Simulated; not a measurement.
# Se on the Br site in Li₆MgBr₈: how the atoms around it move

Se on the Br site in Li₆MgBr₈, a crystal with space group Fm3̄m: neutral, in a supercell of 60 atoms whose total spin moment was set to 1 μB. The atoms were relaxed with PBEsol.

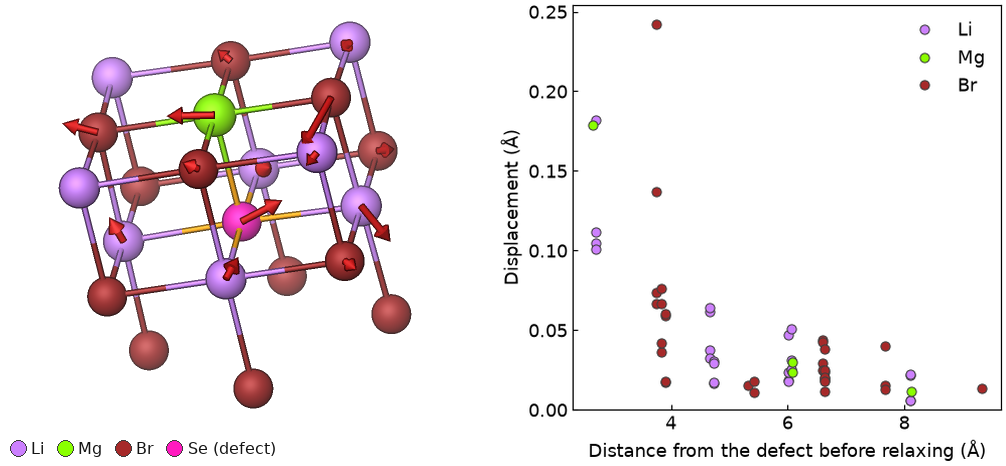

Left: the surroundings of the defect before relaxing, with arrows 6 times as long as the displacements. Right: how far each other atom moves.

The nearest neighbours of the Se atom are one Mg and four Li. Some of them move toward it and others away: Mg from 2.66 Å to 2.65 Å; Li from 2.71 Å to 2.63–2.91 Å. Most of their motion is sideways: the closest two of them approach each other from 3.84 to 3.67 Å. Se itself leaves the site's centre by 0.18 Å. The largest displacement of another atom is 0.24 Å; beyond 5.4 Å, half the shortest distance between a defect and its periodic image, no atom moves by more than 0.06 Å.

Measured cost: 5.3 min on 4 threads of Arm Neoverse V2, shared host (relaxation of atoms, PBEsol, spin-polarised, Li24Mg4SeBr31, 60 atoms, k-mesh 1×1×1, cutoff 420 eV).
